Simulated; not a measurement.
## Single-point calculation, with input and output: H3S2O (charge +1)

System: H3S2O, charge +1.
Method: RKS PBE0-D4/def2-TZVPP.

The geometry is a minimum found at another level. The geometry comes from this level: PBE0-D4/def2-TZVP.

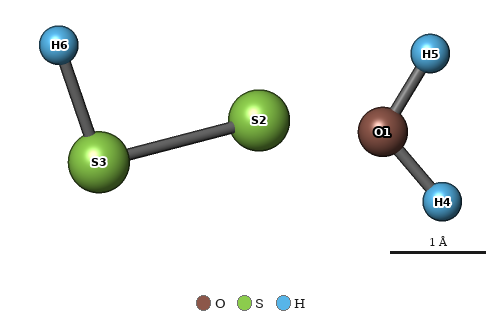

The input geometry (ball-and-stick view, seen at a tilt; atoms are numbered from 1 in the order of the input). Sticks are drawn by distance; a stretched bond gets none, so the picture shows separate pieces. Bond lengths as drawn: H–O 0.97 Å, H–S 1.36 Å and S–S 1.92 Å.

Input file:
```yaml
crystal:
  periodic: [false, false, false]
  atoms:
    - {symbol: O, position_ang: [-0.964405, 0.366397, -0.571898]}
    - {symbol: S, position_ang: [-0.006266, -0.930303, 0.586580]}
    - {symbol: S, position_ang: [1.849969, -0.633828, 0.195948]}
    - {symbol: H, position_ang: [-1.484412, -0.077617, -1.262723]}
    - {symbol: H, position_ang: [-1.545879, 0.958527, -0.065969]}
    - {symbol: H, position_ang: [2.151003, 0.316823, 1.118053]}
basis:
  gaussian: {orbitals: def2-TZVPP}
total_charge: 1
hamiltonian: {xc: pbe0, dispersion: d4}
output: {orbitals: {seedname: orbitals}}
```

Run on 2 threads of Arm Neoverse V2, 23 GiB of memory available, shared host.

Command:
```bash
dft run in.yaml --threads 2 --pin off --events-out ev --progress --plain --max-ram 4352MiB
```

What the program printed:
```
Functional definition: PBE0
  name "PBE0"
  cite "Adamo & Barone, J. Chem. Phys. 110, 6158 (1999) doi:10.1063/1.478522"
  cite "Perdew, Burke & Ernzerhof, Phys. Rev. Lett. 77, 3865 (1996) doi:10.1103/PhysRevLett.77.3865"
  parent pbe
  parameter a = 0.25
  parameter kappa = 0.804
  parameter beta = 0.06672455060314922
  exchange = (1 - a)*pbe_x(kappa = kappa, mu = beta*pi^2/3) + a*exact_x
  correlation = pbe_c(beta = beta)
958 factors; their error is unknown
mean field evaluation 1: about -23740.7574 eV, gradient 7.5e1 eV
mean field evaluation 2: about -23712.3880 eV, gradient 1.3e2 eV
mean field evaluation 4: about -23749.9398 eV, gradient 7.7e0 eV
mean field evaluation 8: about -23750.0593 eV, gradient 7.5e-2 eV
mean field evaluation 16: about -23750.0815 eV, gradient 3.2e-5 eV
mean field -23750.08149414 eV, -872.7993965263 hartree, gradient 3.2e-5 eV, S^2 0.000000; 0 other end points of the search recorded, 0 dependent functions left out
reference -23750.08151776 eV, -872.7993973941 hartree; 21, 21 occupied and 136, 136 virtual orbitals, 958 factors
Total energy: -23750.16135002 eV, -872.8023311757 hartree
```

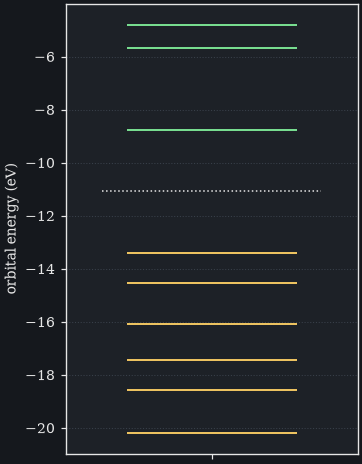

Orbital energies near the frontier; the dotted line parts filled from empty levels, and levels within 0.02 eV of each other stand side by side. Highest filled −13.39 eV, lowest empty −8.75 eV, 4.64 eV apart.

Summary:

```json
{"quantity": "outcome", "value": "converged"}
{"quantity": "total energy", "value": "−23750.1614 eV"}
{"quantity": "mean-field energy", "value": "−23750.0815 eV"}
{"quantity": "dispersion energy", "value": "−0.0798 eV"}
{"quantity": "SCF solution under orbital rotations", "value": "stable"}
{"quantity": "HOMO", "value": "−13.39 eV"}
{"quantity": "LUMO", "value": "−8.75 eV"}
{"quantity": "wall time", "value": "1.8 s (CPU time 3.3 s)"}
{"quantity": "peak memory", "value": "0.3 GiB"}
```
